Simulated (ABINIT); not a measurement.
# Electron bands of ZrO₂

ZrO₂, cubic, space group Fm3̄m (No. 225); a = 5.070 Å. The bands below were taken from a PBE calculation by ABINIT (a plane-wave cutoff of 980 eV). Dots are the computed points. Zero is the top of the valence band.

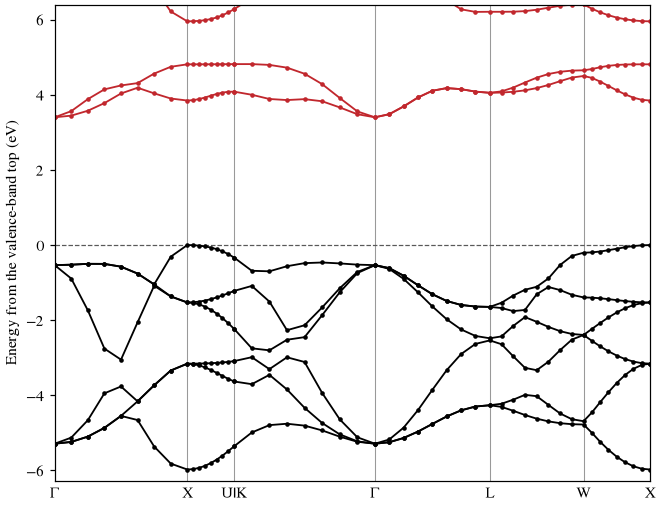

**Where on the path does the valence band peak?** At X.

**Where does the lowest empty state lie?** At Γ.

**Is the gap on this path direct, and how large is it?** Indirect, 3.40 eV; the smallest vertical gap is 3.85 eV.

PBE as a rule gives too small a gap, so the measured one is probably larger.

Measured cost of this study's runs, whether or not they are used above (ABINIT, PBE, ZrO2, 3 atoms, cutoff 36 Ha), all on 8 MPI ranks of Arm Neoverse V1, shared host:

| run | k-mesh | wall time |
| --- | --- | --- |
| SCF | 8×8×8 | 11 s |
| bands | – | 7 s |

Each time is that of one step. Some steps read the files of earlier runs, which need not all be listed here.
